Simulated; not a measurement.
# Single-point calculation, with input and output: InN₂H₅O

- system: InN₂H₅O, multiplicity 5, SMILES [NH2][In]([NH2])[OH]
- method: UKS B97M-V/def2-TZVPP

Some settings of this run were made unusual or wrong on purpose. The geometry comes from this level: PBE0-D4/def2-TZVP. Figures and captions count atoms from 1; the log counts them from 0 in places.

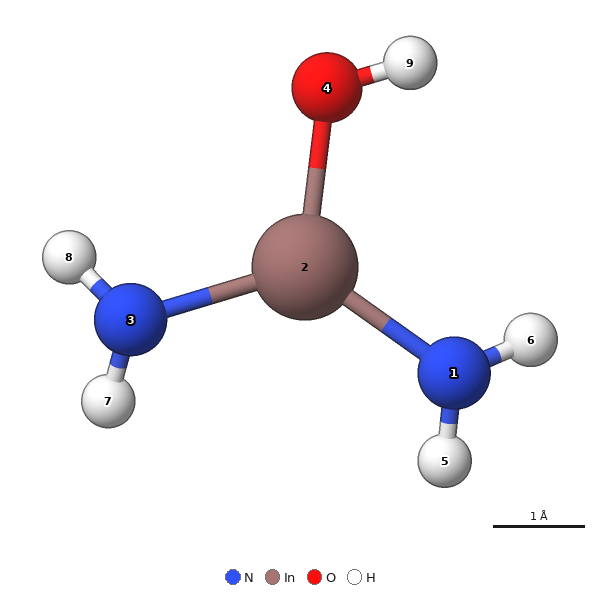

Fig. 1: The structure as given in the input (ball-and-stick view, seen on its broad side; atoms are numbered from 1 in the order of the input). Sticks mark near contacts. Bond lengths as drawn: H–N 1.01 Å, H–O 0.96 Å, In–N 2.01 to 2.02 Å and In–O 1.99 Å.

## The input
```yaml
crystal:
  periodic: [false, false, false]
  atoms:
    - {symbol: N, position_ang: [0.929345, 0.243559, -1.615500]}
    - {symbol: In, position_ang: [-0.115675, 0.133522, 0.112486]}
    - {symbol: N, position_ang: [0.261329, -1.077325, 1.677101]}
    - {symbol: O, position_ang: [-1.447773, 1.558398, 0.505188]}
    - {symbol: H, position_ang: [1.359335, -0.614016, -1.932666]}
    - {symbol: H, position_ang: [0.439692, 0.661389, -2.394460]}
    - {symbol: H, position_ang: [0.553826, -2.019787, 1.462500]}
    - {symbol: H, position_ang: [-0.479593, -1.115317, 2.363432]}
    - {symbol: H, position_ang: [-1.500486, 2.229576, -0.178081]}
basis:
  gaussian: {orbitals: def2-TZVPP}
magnetization: {spin_polarized: true, initial_magnetization: 4}
hamiltonian: {xc: {name: B97M-V}}
output: {forces: true}
```

Command:
```bash
dft run in.yaml --threads 4 --pin off --events-out ev --progress --plain --max-ram 10444MiB
```

## What the program printed
```
Functional definition: B97M-V
  name "B97M-V"
  cite "Mardirossian & Head-Gordon, J. Chem. Phys. 142, 074111 (2015) doi:10.1063/1.4907719"
  cite "Becke, J. Chem. Phys. 107, 8554 (1997) doi:10.1063/1.475007"
  cite "Vydrov & Van Voorhis, J. Chem. Phys. 133, 244103 (2010) doi:10.1063/1.3521275"
  # Of w^i u^j: cxij and so on, Table III.
  parameter cx00 = 1.000
  parameter cx01 = 1.308
  parameter cx02 = 1.901
  parameter cx10 = 0.416
  parameter cx11 = 3.070
  parameter css00 = 1.000
  parameter css02 = -1.855
  parameter css10 = -5.668
  parameter css32 = -20.497
  parameter css42 = -20.364
  parameter cos00 = 1.000
  parameter cos01 = 1.573
  parameter cos03 = -6.298
  parameter cos10 = 2.535
  parameter cos32 = -6.427
  parameter b = 6.0
  parameter c = 0.01
  gx(w, u) = cx00 + cx01*u + cx02*u^2 + (cx10 + cx11*u)*w
  gss(w, u) = css00 + css02*u^2 + css10*w + (css32*w^3 + css42*w^4)*u^2
  gos(w, u) = cos00 + cos01*u + cos03*u^3 + cos10*w + cos32*w^3*u^2
  exchange = spin_sum(e_x_unif_s*gx(b97_w, b97_u_x))
  correlation = spin_sum(e_c_pw_mod_same_spin*gss(b97_w, b97_u_same))
      + integral(e_c_pw_mod_opposite_spin*gos(b97_w_opposite, b97_u_opposite)) + vv10(b, c)
1144 factors; their error is unknown
mean field evaluation 1: about -10263.5002 eV, gradient 5.6e1 eV
mean field evaluation 2: about -10150.4498 eV, gradient 1.3e2 eV
mean field evaluation 4: about -10274.2132 eV, gradient 1.3e1 eV
mean field evaluation 8: about -10275.0034 eV, gradient 1.0e1 eV
mean field evaluation 16: about -10275.5981 eV, gradient 7.6e-2 eV
mean field evaluation 32: about -10275.5982 eV, gradient 1.1e-4 eV
mean field evaluation 64: about -10275.4792 eV, gradient 1.4e0 eV
mean field evaluation 96: about -10275.1276 eV, gradient 2.7e0 eV
mean field -10275.59816067 eV, -377.6212673539 hartree, gradient 1.1e-5 eV, S^2 6.010296; 10 other end points of the search recorded, 0 dependent functions left out
the calculation of the forces begins
reference -10275.59825975 eV, -377.6212709951 hartree; 26, 22 occupied and 187, 191 virtual orbitals, 1144 factors
Total energy: -10275.59825975 eV, -377.6212709951 hartree
Atom 0 at     0.929345     0.243559    -1.615500 Å, force     1.056314    -0.145764    -2.423878 eV/Å
Atom 1 at    -0.115675     0.133522     0.112486 Å, force    -0.523919     1.069074     0.066263 eV/Å
Atom 2 at     0.261329    -1.077325     1.677101 Å, force    -0.047638    -1.939359     1.917679 eV/Å
Atom 3 at    -1.447773     1.558398     0.505188 Å, force    -1.473669     1.261711     0.649749 eV/Å
Atom 4 at     1.359335    -0.614016    -1.932666 Å, force     0.543107    -0.253708    -0.392281 eV/Å
Atom 5 at     0.439692     0.661389    -2.394460 Å, force     0.133380     0.393632    -0.646811 eV/Å
Atom 6 at     0.553826    -2.019787     1.462500 Å, force     0.393456    -0.468056     0.322051 eV/Å
Atom 7 at    -0.479593    -1.115317     2.363432 Å, force    -0.004587    -0.113453     0.704872 eV/Å
Atom 8 at    -1.500486     2.229576    -0.178081 Å, force    -0.076444     0.195922    -0.197644 eV/Å
Dipole moment:     0.275641    -0.430218    -0.255121 e Å
```

## What the run reported

- outcome: converged
- total energy: −10275.5983 eV
- ⟨S²⟩: 6.010
- SCF solution under orbital rotations: stable
- largest force (length of the vector): 2.728 eV/Å
- dipole moment: 2.74 D
- hardware: 4 threads of Arm Neoverse V1, 23 GiB of memory available, shared host
- wall time: 38 s (CPU time 2.4 min)
- peak memory: 0.62 GiB

## Diagnosis

A setting was made wrong on purpose: spin. The run converged all the same; its numbers are those of the faulty input and shouldn't be used.
